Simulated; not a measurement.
**Zr_Al (0) in a 72-atom cell of AlN (P6_3mc)**

Aim: the structure, spin and electronic states of Zr_Al in AlN (P6_3mc) with charge 0. The model is a cell of 72 host atoms with 1 Al taken out and 1 Zr put in.

Main program and level: unnamed code; plane-wave PAW DFT, r2SCAN; relaxation and single points of a defect supercell.

**1. Set-up**

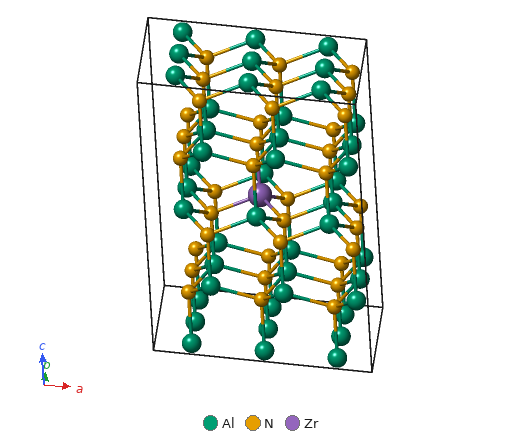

The cell as given, slightly off an axis (aluminium teal, nitrogen orange, zirconium purple). Some periodic images of atoms are drawn too.

The cell holds 72 atoms: 35 Al, 36 N and 1 Zr. Cell: a = 9.320 Å, b = 9.320 Å, c = 9.956 Å, α = 90.0°, β = 90.0°, γ = 120.0°. It derives from AlN (space group P6_3mc). Nearest the centre at fractional (0.444, 0.556, 0.500): Zr34 at 0.00 Å, N11 at 1.89 Å, N43 at 1.89 Å, N35 at 1.89 Å, N40 at 1.90 Å, Al9 at 3.07 Å, Al13 at 3.07 Å, Al41 at 3.07 Å.

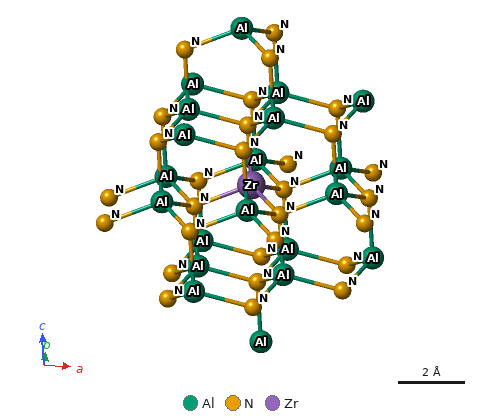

The atoms within 5 Å of the centre.

Coordinates:

```xyz
72
Lattice="9.3196 0.0000 0.0000 -4.6598 8.0710 0.0000 0.0000 0.0000 9.9565" Properties=species:S:1:pos:R:3 pbc="T T T"
Al    1.5533    0.8968    2.4852
Al    0.0000    1.7936    4.9743
N     1.5533    0.8968    4.3848
N     0.0000    1.7936    1.8957
Al    1.5533    0.8968    7.4634
Al    0.0000    1.7936    9.9525
N     1.5533    0.8968    9.3631
N     0.0000    1.7936    6.8739
Al    0.0000    3.5871    2.4852
Al   -1.5533    4.4839    4.9743
N     0.0000    3.5871    4.3848
N    -1.5533    4.4839    1.8957
Al    0.0000    3.5871    7.4634
Al   -1.5533    4.4839    9.9525
N     0.0000    3.5871    9.3631
N    -1.5533    4.4839    6.8739
Al   -1.5533    6.2774    2.4852
Al   -3.1065    7.1742    4.9743
N    -1.5533    6.2774    4.3848
N    -3.1065    7.1742    1.8957
Al   -1.5533    6.2774    7.4634
Al   -3.1065    7.1742    9.9525
N    -1.5533    6.2774    9.3631
N    -3.1065    7.1742    6.8739
Al    4.6598    0.8968    2.4852
Al    3.1065    1.7936    4.9743
N     4.6598    0.8968    4.3848
N     3.1065    1.7936    1.8957
Al    4.6598    0.8968    7.4634
Al    3.1065    1.7936    9.9525
N     4.6598    0.8968    9.3631
N     3.1065    1.7936    6.8739
Al    3.1065    3.5871    2.4852
Zr    1.5533    4.4839    4.9743
N     3.1065    3.5871    4.3848
N     1.5533    4.4839    1.8957
Al    3.1065    3.5871    7.4634
Al    1.5533    4.4839    9.9525
N     3.1065    3.5871    9.3631
N     1.5533    4.4839    6.8739
Al    1.5533    6.2774    2.4852
Al    0.0000    7.1742    4.9743
N     1.5533    6.2774    4.3848
N     0.0000    7.1742    1.8957
Al    1.5533    6.2774    7.4634
Al    0.0000    7.1742    9.9525
N     1.5533    6.2774    9.3631
N     0.0000    7.1742    6.8739
Al    7.7663    0.8968    2.4852
Al    6.2130    1.7936    4.9743
N     7.7663    0.8968    4.3848
N     6.2130    1.7936    1.8957
Al    7.7663    0.8968    7.4634
Al    6.2130    1.7936    9.9525
N     7.7663    0.8968    9.3631
N     6.2130    1.7936    6.8739
Al    6.2130    3.5871    2.4852
Al    4.6598    4.4839    4.9743
N     6.2130    3.5871    4.3848
N     4.6598    4.4839    1.8957
Al    6.2130    3.5871    7.4634
Al    4.6598    4.4839    9.9525
N     6.2130    3.5871    9.3631
N     4.6598    4.4839    6.8739
Al    4.6598    6.2774    2.4852
Al    3.1065    7.1742    4.9743
N     4.6598    6.2774    4.3848
N     3.1065    7.1742    1.8957
Al    4.6598    6.2774    7.4634
Al    3.1065    7.1742    9.9525
N     4.6598    6.2774    9.3631
N     3.1065    7.1742    6.8739
```

Screening for the image-charge correction: ε∞ = (4.49, 4.49, 4.72), ε0 = (8.15, 8.15, 9.65), computed on the host (DFPT, PBEsol, on the r2SCAN cell), and a cell off the functional's own equilibrium shifts the ionic part.

The cell's shortest repeat is 9.3 Å.

The total moment is held at 1 μB.

**2. Relaxation, r2SCAN**

Each atom starts 0.05 Å or so off its site in a random direction: a symmetric start keeps its symmetry, and would miss off-centre moves and Jahn–Teller distortions. Forces are taken at one point at (¼, ¼, ¼). The electron count is odd, so at least one spin is unpaired; this run locks the moment at 1 μB.

q0_M1.relax/input.yaml reads:

```yaml
crystal:
  lattice:
    - [3.10652185, 3.0e-08, 0.0]
    - [-1.55326095, 2.69032682, 0.0]
    - [0.0, 0.0, 4.97823886]
  atoms:
    - { symbol: Al, position: [0.66666667, 0.33333333, 0.49920333] }
    - { symbol: Al, position: [0.33333333, 0.66666667, 0.99920333] }
    - { symbol: "N", position: [0.66666667, 0.33333333, 0.88079667] }
    - { symbol: "N", position: [0.33333333, 0.66666667, 0.38079667] }
  supercell: [3, 3, 2]
  defects: [{ substitution: { at: 33, symbol: Zr } }]
basis:
  ecutwfc: 500
  xc_grid: 2
hamiltonian:
  xc: r2scan
  pseudopotentials: { kind: paw, paw: { folder: soft_1 } }
kpoints:
  mp_grid: { grid: [1, 1, 1], shift: [0.25, 0.25, 0.25] }
magnetization:
  spin_polarized: true
  initial_magnetization: 1
  spin_locking: { lock_magnetization: hard }
scf:
  occupations: { method: fixed }
  max_iter: 80
output:
  forces: true
  charged_corrections: { epsilon: [4.49, 4.49, 4.72], static_epsilon: [8.15, 8.15, 9.65] }
relax:
  f_tol: 0.02
  max_steps: 80
  random_displacement: { amplitude: 0.05, seed: 5466 }
checkpoint:
  write: "../q0_M1.relax.run"
  compress: false
  write_wavefunctions: true
  write_every: 100000
```

The run is started by

```bash
$ dft run input.yaml --threads 4 --pin off --max-ram 7536MiB --backend cpu --events-out ev --progress --plain --runs-dir out
```

Numbers of over 12 decimals in the logs are rounded to 6 here.

Log:

```text
[... repeated set-up lines and file paths are left out, and long positions are rounded to six places ...]
Warning: This run holds its total moment fixed (magnetization.spin_locking.lock_magnetization: hard) and mixes its density by anderson or broyden (scf.mixing.algorithm, typed or taken by auto). [...]
Engine: dft, aarch64-unknown-linux-gnu
Pseudopotentials: kind: paw
Pseudopotential: Al, paw, valence charge 3, recommended cutoff 500 eV (meta_gga), soft_1/Al.paw
Pseudopotential: N, paw, valence charge 5, recommended cutoff 500 eV (meta_gga), soft_1/N.paw
Pseudopotential: Zr, paw, valence charge 12, recommended cutoff 500 eV (meta_gga), soft_1/Zr.paw
Functional definition: r2SCAN
  parameter k0 = 0.174
  parameter k1 = 0.065
  parameter a1 = 4.9479
  exchange = r2scan_x(k0 = k0, k1 = k1, a1 = a1)
  correlation = r2scan_c
Crystal: 72 atoms, lattice volume = 748.907 Å³
Basis set: ecut = 500 eV, 18913 PW (Γ), exchange–correlation on 144×144×150 points (8 copies of the dense FFT grid, shifted against one another)
Bands: 221, of which v1, the nominal top of the filled ones, is band 149 counted from 1 (148 counted from 0)
Symmetry: 1 space group operations
k-points: 1
Non-local potential: Al, projectors of the file, l = 0: 2, l = 1: 2, l = 2: 1
Non-local potential: N, projectors of the file, l = 0: 2, l = 1: 2, l = 2: 1
Non-local potential: Zr, projectors of the file, l = 0: 3, l = 1: 2, l = 2: 2, l = 3: 1
PAW form: soft (Blöchl's): semilocal exchange-correlation on the pseudo side does not see the compensation charge
PAW frozen core: Al, regenerated for the run's functional (the file was generated under x = pbe(κ = 0.804, μ = 0.219515), c = pbe(β = 0.066725))
PAW frozen core: N, regenerated for the run's functional (the file was generated under x = pbe(κ = 0.804, μ = 0.219515), c = pbe(β = 0.066725))
PAW frozen core: Zr, regenerated for the run's functional (the file was generated under x = pbe(κ = 0.804, μ = 0.219515), c = pbe(β = 0.066725))
PAW one-centre angular grid: Al, 302 points (default); XC on 160 Gauss nodes
PAW one-centre angular grid: N, 302 points (default); XC on 160 Gauss nodes
PAW one-centre angular grid: Zr, 590 points (default); XC on 160 Gauss nodes
Initial density: superposition of atomic densities (chi_scale 0.1, normalization cell, long waves kept (reshape's long-wave potential 0.31 eV rms))
Starting moments: Σ|m| = 1 μB on 72 of 72 sites
Initial wavefunctions: pseudopotential atomic-orbital guess
Functional: x = r2scan, c = r2scan; τ floored in thin density (d = 2e-4 eV/Å³)
SCF iter   1: F=—  HF=-37113.906316 eV  |F-HF|=—  |Δ(HF+E_count)|=         —  Δρ=6.79e-2 (↑6.79e-2 ↓6.72e-2)  dr2=1.78e2  dr2_τ=4.99e0  dr2_m=2.39e-1  M=1.000 μB ∫|m|=1.015 μB  β_m=1.20  ethr=3.10e-3  ⟨swp⟩=4.0  Hψ=1427  notcnv=0  defer=135
preconditioner: auto → Resta (q_TF=auto, 2.339 Å⁻¹)  ε∞=3.4  [insulator: Δε(μ)=0.025 eV  Ē_g=14.973 eV  n_scr=162 (ndim 8)  ℏωp=23.1 eV  f_vac=0.000  ε∞_Penn≈3.4]
spin=Collinear: Resta preconditioning applied to the charge; magnetization (m = ρ↑ − ρ↓) channel mixes plain (no charge-response kernel on spin).
SCF iter   2: F=—  HF=-37078.733710 eV  |F-HF|=—  |Δ(HF+E_count)|=    3.52e1  Δρ=3.59e-2 (↑3.55e-2 ↓3.59e-2)  dr2=5.23e1  dr2_τ=3.65e-1  dr2_m=6.65e-3  M=1.000 μB ∫|m|=1.093 μB  β_m=1.20  ethr=3.10e-3  ⟨swp⟩=3.0  Hψ=774  notcnv=0  defer=137  κ⁻¹=1.0e0(r=1)
SCF iter   3: F=—  HF=-37072.487238 eV  |F-HF|=—  |Δ(HF+E_count)|=    6.25e0  Δρ=1.75e-2 (↑1.75e-2 ↓1.75e-2)  dr2=5.80e0  dr2_τ=6.79e-2  dr2_m=1.75e-2  M=1.000 μB ∫|m|=1.091 μB  β_m=1.20  ethr=3.10e-3  ⟨swp⟩=4.0  Hψ=1094  notcnv=0  defer=137  κ⁻¹=7.1e-2(r=2)
SCF iter   4: F=—  HF=-37073.301946 eV  |F-HF|=—  |Δ(HF+E_count)|=   8.15e-1  Δρ=1.26e-2 (↑1.26e-2 ↓1.19e-2)  dr2=2.38e0  dr2_τ=3.41e-2  dr2_m=2.82e-2  M=1.000 μB ∫|m|=1.106 μB  β_m=1.20  ethr=1.95e-3  ⟨swp⟩=2.5  Hψ=542  notcnv=0  defer=136  κ⁻¹=9.1e-3(r=3)
SCF iter   5: F=—  HF=-37073.441538 eV  |F-HF|=—  |Δ(HF+E_count)|=   1.40e-1  Δρ=6.56e-3 (↑6.27e-3 ↓6.56e-3)  dr2=8.03e-1  dr2_τ=1.08e-2  dr2_m=9.32e-3  M=1.000 μB ∫|m|=1.166 μB  β_m=1.20  ethr=8.00e-4  ⟨swp⟩=3.0  Hψ=698  notcnv=0  defer=139  κ⁻¹=4.4e-3(r=4)
SCF iter   6: F=—  HF=-37073.513535 eV  |F-HF|=—  |Δ(HF+E_count)|=   7.20e-2  Δρ=2.09e-3 (↑1.51e-3 ↓2.09e-3)  dr2=6.61e-2  dr2_τ=1.21e-3  dr2_m=4.08e-3  M=1.000 μB ∫|m|=1.169 μB  β_m=1.20  ethr=2.70e-4  ⟨swp⟩=3.0  Hψ=689  notcnv=0  defer=140  κ⁻¹=1.2e-3(r=5)
SCF iter   7: F=—  HF=-37073.546341 eV  |F-HF|=—  |Δ(HF+E_count)|=   3.28e-2  Δρ=1.19e-3 (↑1.19e-3 ↓1.06e-3)  dr2=4.15e-2  dr2_τ=3.01e-4  dr2_m=1.31e-3  M=1.000 μB ∫|m|=1.143 μB  β_m=1.20  ethr=2.23e-5  ⟨swp⟩=3.5  Hψ=617  notcnv=0  defer=141  κ⁻¹=2.1e-4(r=6)
SCF iter   8: F=—  HF=-37073.550807 eV  |F-HF|=—  |Δ(HF+E_count)|=   4.47e-3  Δρ=9.70e-4 (↑9.70e-4 ↓8.36e-4)  dr2=3.11e-2  dr2_τ=1.81e-4  dr2_m=4.94e-4  M=1.000 μB ∫|m|=1.137 μB  β_m=1.20  ethr=1.40e-5  ⟨swp⟩=3.0  Hψ=610  notcnv=0  defer=141  κ⁻¹=2.1e-5(r=7)
SCF iter   9: F=—  HF=-37073.553941 eV  |F-HF|=—  |Δ(HF+E_count)|=   3.13e-3  Δρ=7.22e-4 (↑7.22e-4 ↓5.95e-4)  dr2=1.83e-2  dr2_τ=6.40e-5  dr2_m=1.46e-4  M=1.000 μB ∫|m|=1.132 μB  β_m=1.20  ethr=1.05e-5  ⟨swp⟩=3.5  Hψ=617  notcnv=0  defer=141  κ⁻¹=7.1e-6(r=8)
SCF iter  10: F=—  HF=-37073.555516 eV  |F-HF|=—  |Δ(HF+E_count)|=   1.58e-3  Δρ=3.85e-4 (↑3.85e-4 ↓3.58e-4)  dr2=5.81e-3  dr2_τ=3.53e-5  dr2_m=1.26e-4  M=1.000 μB ∫|m|=1.130 μB  β_m=1.20  ethr=6.16e-6  ⟨swp⟩=3.5  Hψ=618  notcnv=0  defer=141  κ⁻¹=9.2e-6(r=8)
SCF iter  11: F=—  HF=-37073.556512 eV  |F-HF|=—  |Δ(HF+E_count)|=   9.96e-4  Δρ=2.16e-4 (↑2.16e-4 ↓1.92e-4)  dr2=1.57e-3  dr2_τ=1.42e-5  dr2_m=6.84e-5  M=1.000 μB ∫|m|=1.129 μB  β_m=1.20  ethr=1.96e-6  ⟨swp⟩=3.0  Hψ=755  notcnv=0  defer=141  κ⁻¹=1.0e-4(r=8)
SCF iter  12: F=—  HF=-37073.556887 eV  |F-HF|=—  |Δ(HF+E_count)|=   3.75e-4  Δρ=1.19e-4 (↑1.19e-4 ↓9.17e-5)  dr2=3.06e-4  dr2_τ=2.70e-6  dr2_m=1.19e-5  M=1.000 μB ∫|m|=1.125 μB  β_m=1.20  ethr=5.29e-7  ⟨swp⟩=3.0  Hψ=614  notcnv=0  defer=141  κ⁻¹=1.2e-4(r=8)
SCF iter  13: F=—  HF=-37073.557089 eV  |F-HF|=—  |Δ(HF+E_count)|=   2.02e-4  Δρ=8.72e-5 (↑8.72e-5 ↓5.64e-5)  dr2=1.58e-4  dr2_τ=9.87e-7  dr2_m=9.91e-6  M=1.000 μB ∫|m|=1.125 μB  β_m=1.20  ethr=1.03e-7  ⟨swp⟩=2.5  Hψ=610  notcnv=0  defer=141  κ⁻¹=5.6e-5(r=8)
SCF iter  14: F=—  HF=-37073.557338 eV  |F-HF|=—  |Δ(HF+E_count)|=   2.50e-4  Δρ=8.35e-5 (↑8.35e-5 ↓4.13e-5)  dr2=1.65e-4  dr2_τ=7.18e-7  dr2_m=9.21e-6  M=1.000 μB ∫|m|=1.125 μB  β_m=1.20  ethr=5.34e-8  ⟨swp⟩=3.0  Hψ=612  notcnv=0  defer=141  κ⁻¹=2.7e-4(r=8)
[...]
SCF iter   3: F=—  HF=-37078.072006 eV  |F-HF|=—  |Δ(HF+E_count)|=   4.36e-5  Δρ=2.85e-4 (↑2.85e-4 ↓1.93e-4)  dr2=2.05e-3  dr2_τ=6.65e-6  dr2_m=2.14e-5  M=1.000 μB ∫|m|=1.108 μB  β_m=1.20  ethr=7.29e-7  ⟨swp⟩=2.0  Hψ=602  notcnv=0  defer=140  κ⁻¹=2.3e-2(r=2)
SCF iter   4: F=—  HF=-37078.071532 eV  |F-HF|=—  |Δ(HF+E_count)|=   4.74e-4  Δρ=1.22e-4 (↑7.10e-5 ↓1.22e-4)  dr2=1.75e-4  dr2_τ=4.74e-6  dr2_m=2.63e-5  M=1.000 μB ∫|m|=1.109 μB  β_m=1.20  ethr=6.90e-7  ⟨swp⟩=3.0  Hψ=609  notcnv=0  defer=141  κ⁻¹=6.3e-3(r=3)
SCF iter   5: F=—  HF=-37078.071744 eV  |F-HF|=—  |Δ(HF+E_count)|=   2.12e-4  Δρ=4.68e-5 (↑4.48e-5 ↓4.68e-5)  dr2=6.57e-5  dr2_τ=4.62e-7  dr2_m=1.53e-6  M=1.000 μB ∫|m|=1.108 μB  β_m=1.20  ethr=5.91e-8  ⟨swp⟩=2.5  Hψ=607  notcnv=0  defer=141  κ⁻¹=1.3e-3(r=4)
SCF iter   6: F=—  HF=-37078.071208 eV  |F-HF|=—  |Δ(HF+E_count)|=   5.36e-4  Δρ=1.88e-5 (↑1.88e-5 ↓1.83e-5)  dr2=7.57e-6  dr2_τ=6.67e-8  dr2_m=1.20e-7  M=1.000 μB ∫|m|=1.108 μB  β_m=1.20  ethr=2.21e-8  ⟨swp⟩=2.5  Hψ=672  notcnv=0  defer=137  κ⁻¹=2.1e-4(r=5)
SCF iter   7: F=—  HF=-37078.071210 eV  |F-HF|=—  |Δ(HF+E_count)|=   2.30e-6  Δρ=8.91e-6 (↑8.91e-6 ↓8.68e-6)  dr2=1.76e-6  dr2_τ=1.90e-8  dr2_m=5.32e-8  M=1.000 μB ∫|m|=1.108 μB  β_m=1.20  ethr=2.55e-9  ⟨swp⟩=2.0  Hψ=602  notcnv=0  defer=137  κ⁻¹=1.8e-4(r=6)
SCF iter   8: F=—  HF=-37078.071211 eV  |F-HF|=—  |Δ(HF+E_count)|=   8.01e-7  Δρ=3.87e-6 (↑3.80e-6 ↓3.87e-6)  dr2=3.28e-7  dr2_τ=3.60e-9  dr2_m=4.10e-9  M=1.000 μB ∫|m|=1.108 μB  β_m=1.20  ethr=5.94e-10  ⟨swp⟩=2.0  Hψ=602  notcnv=0  defer=137  κ⁻¹=5.9e-5(r=7)
SCF iter   9: F=—  HF=-37078.071211 eV  |F-HF|=—  |Δ(HF+E_count)|=   1.12e-7  Δρ=1.91e-6 (↑1.91e-6 ↓1.89e-6)  dr2=7.25e-8  dr2_τ=9.81e-10  dr2_m=1.31e-9  M=1.000 μB ∫|m|=1.108 μB  β_m=1.20  ethr=3.37e-11  ⟨swp⟩=4.0  Hψ=1194  notcnv=0  κ⁻¹=1.8e-5(r=8)
SCF iter  10: F=—  HF=-37078.071211 eV  |F-HF|=—  |Δ(HF+E_count)|=   4.37e-8  Δρ=7.70e-7 (↑7.70e-7 ↓7.42e-7)  dr2=1.20e-8  dr2_τ=1.37e-10  dr2_m=3.82e-10  M=1.000 μB ∫|m|=1.108 μB  β_m=1.20  ethr=2.44e-11  ⟨swp⟩=3.5  Hψ=1045  notcnv=0  κ⁻¹=3.1e-6(r=8)
SCF iter  11: F=-37078.071211 eV  HF=-37078.071211 eV  |F-HF|=4.22e-10  |Δ(HF+E_count)|=   5.73e-9  Δρ=4.82e-7 (↑4.82e-7 ↓4.36e-7)  dr2=4.43e-9  dr2_τ=4.70e-11  dr2_m=9.36e-11  M=1.000 μB ∫|m|=1.108 μB  ethr=4.06e-12  ⟨swp⟩=3.0  Hψ=900  notcnv=0
SCF 9 converged in 11 iterations: F = -37078.071211 eV  dr2 = 4.43e-9
relax step   9: F+E_penalty+E_count = -37078.07121092 eV  Δ(F+E_penalty+E_count) = -8.336e-4 eV  max|allowed force component| = 1.716e-2 eV/Å  Δτ_max = 0.0083 Å  (11 SCF iters, accepted)
NSCF: frozen V_eff on 1 k-points
the band table was solved once a step of the walk had ended and its energy, with any forces and stress, was formed, with the checks that follow a solve (2449 applications of the Hamiltonian). They found nothing against the state; [...]
iter 1 solved again at ethr=1.49e-12 eV; its pass at ethr=3.10e-3 eV (dr2=4.43e-9 eV) is discarded
SCF iter   1: F=—  HF=-37078.071211 eV  |F-HF|=—  |Δ(HF+E_count)|=         —  Δρ=4.82e-7 (↑4.82e-7 ↓4.36e-7)  dr2=4.41e-9  dr2_τ=4.69e-11  dr2_m=9.39e-11  M=1.000 μB ∫|m|=1.108 μB  β_m=1.20  ethr=1.49e-12  ⟨swp⟩=2.0  Hψ=1529  notcnv=0
SCF iter   2: F=-37078.071211 eV  HF=-37078.071211 eV  |F-HF|=2.11e-10  |Δ(HF+E_count)|=  6.11e-10  Δρ=3.66e-7 (↑3.66e-7 ↓3.28e-7)  dr2=3.02e-9  dr2_τ=2.05e-11  dr2_m=1.83e-11  M=1.000 μB ∫|m|=1.108 μB  ethr=1.48e-12  ⟨swp⟩=2.0  Hψ=747  notcnv=0
SCF 10 converged in 2 iterations: F = -37078.071211 eV  dr2 = 3.02e-9
NSCF: frozen V_eff on 1 k-points
the band table was solved once a step of the walk had ended and its energy, with any forces and stress, was formed, with the checks that follow a solve (1551 applications of the Hamiltonian). They found nothing against the state; [...]
SCF converged after 2 iterations
Stability not checked: this state was not tested for a lower state beside it, because the mixer in use, unlike msr1, does not test its closes by its own steps (another_mixer; see scf.mixing.algorithm and scf.lower_state_search)
Magnetization: 1.0000 μB (149.0000 up, 148.0000 down)
Absolute magnetization: 1.1146 μB (∫|ρ↑−ρ↓|, with the PAW one-centre terms)
Spin contamination: 0.0039 ħ² per cell (⟨S²⟩ above its minimum at these occupations)
Per-site moments (μB) at R_I (Å): [(5.566140554873395e-5, 0.775760), (0.00144595, 0.764462), (-0.000219599, 0.778614), [... 69 left out ...]
Free energy (F): -37078.071211 eV
Harris-Foulkes:  -37078.071211 eV  (|F-HF|=2.11e-10)
Internal energy: -37078.071211 eV  (E = F + TS)
E sigma→0 (E₀):  -37078.071211 eV
Fermi energy:    11.158012 (↑ 11.158012, ↓ 6.995826) eV
--- Per-component energies (eV) ---
  E_band       = 315.086438
  E_kinetic    = 5988.735006
  E_local      = -8500.759235  (includes V_loc(G=0)·N_el)
  E_nonlocal   = 1638.638345
  E_hartree    = 3176.981532
  E_xc         = -3585.667027
  E_vxc        = -4421.951614  (∫ρ·V_xc dr)
  E_paw        = -24287.746032  (= ΣΔE_a)
  E_vpaw       = -980.839972  (= ΣTr[D̂ρ^β])
  E_aug_tail   = 0.000330  (compensation charges beyond the density's cutoff)
  E_vtau       = 237.300520  (kinetic-family band-sum trace: ∫τ·v_τ [+ j·A + Jᵃ·Aᵃ] dr)
  E_ewald      = -11504.921270
  E_core_change = -3.332858  (= ΣΔE_core)
  E_smearing   = -0.000000  (= −TS)
  E_closure    = 0.000000  (closes the sum)
  Σ components = -37078.071211   (vs F -37078.071211, Δ=0.00e0)
--- Forces (eV/Å), atoms counted from 1 ---
  atom   1  Al     0.00237043     0.00232882    -0.00793296
  atom   2  Al     0.00526064     0.00577036    -0.00390279
  [... 6 atoms left out ...]
  atom   9  Al    -0.00485609    -0.00249393     0.00916360
  [... 1 atom left out ...]
  atom  11  N     -0.00752434    -0.01233700    -0.00667620
  [... 1 atom left out ...]
  atom  13  Al     0.00624272     0.00311535    -0.00539904
  [... 20 atoms left out ...]
  atom  34  Zr    -0.00680048     0.01236835     0.01046620
  atom  35  N      0.00797964    -0.01326571    -0.00285688
  [... 1 atom left out ...]
  atom  37  Al    -0.00976442     0.00482946    -0.00532045
  [... 2 atoms left out ...]
  atom  40  N      0.00545713     0.00114404     0.00735900
  atom  41  Al     0.00627416     0.00951536     0.00010203
  [... 1 atom left out ...]
  atom  43  N     -0.00221096    -0.00958834     0.00593065
  [... 1 atom left out ...]
  atom  45  Al    -0.00613703    -0.00555800     0.00278798
  [... 27 atoms left out ...]
  max |Σ_I F_I| component: 1.51e-2 eV/Å
--- Band table (eV) ---
  k-point 0 ↑: bands = ["-40.7028", "-18.4984", "-18.3678", "-18.2784", [... 213 left out ...] "18.0462", "18.0665", "18.1758", "18.2785"]
  k-point 0 ↓: bands = ["-40.3845", "-18.3841", "-17.9008", "-17.6999", [... 213 left out ...] "18.0652", "18.0881", "18.2029", "18.3354"]
--- Relaxed structure (9 steps of the walk, 8 accepted, 0 SCFs on fresh bases) ---
  F+E_penalty+E_count = -37078.07121092 eV   max|allowed force component| = 1.716e-2 eV/Å
  atoms:
    - { symbol: Al, position: [0.222095, 0.110641, 0.249864] }
    - { symbol: Al, position: [0.106569, 0.219421, 0.501577] }
    [... 6 atoms left out ...]
    - { symbol: Al, position: [0.215574, 0.441071, 0.248124] }
    [... 1 atom left out ...]
    - { symbol: N, position: [0.199927, 0.434153, 0.436967] }
    [... 1 atom left out ...]
    - { symbol: Al, position: [0.221130, 0.443337, 0.753143] }
    [... 20 atoms left out ...]
    - { symbol: Zr, position: [0.458527, 0.560693, 0.482767] }
    - { symbol: N, position: [0.567362, 0.428276, 0.429105] }
    [... 1 atom left out ...]
    - { symbol: Al, position: [0.556822, 0.444961, 0.754074] }
    [... 2 atoms left out ...]
    - { symbol: N, position: [0.442936, 0.553526, 0.703491] }
    - { symbol: Al, position: [0.559340, 0.786254, 0.241593] }
    [... 1 atom left out ...]
    - { symbol: N, position: [0.566253, 0.804967, 0.428779] }
    [... 1 atom left out ...]
    - { symbol: Al, position: [0.556866, 0.776905, 0.753200] }
    [... 27 atoms left out ...]
```

The job ended after 5.1 min (4 threads of Arm Neoverse V2, shared host; peak memory 2.7 GiB; 20 min of CPU time).

(Part 1 of 2 ends here.)

[Logs are printed without paths, hosts, clocks, repeated set-up lines and the standing remarks that a program may print on its own settings, such as how far it seeks lower states.]

[Hosts, paths, dates, database ids (printed as entryN), source tags and the programs' standing remarks are cut or masked in the printed files.]

[A defect's name tells the site on which it was built; relaxed atoms can leave that site.]

[For some hosts the program warned that the k-mesh of the response run may be too coarse for force constants and the static dielectric constant; such warnings are not shown here.]
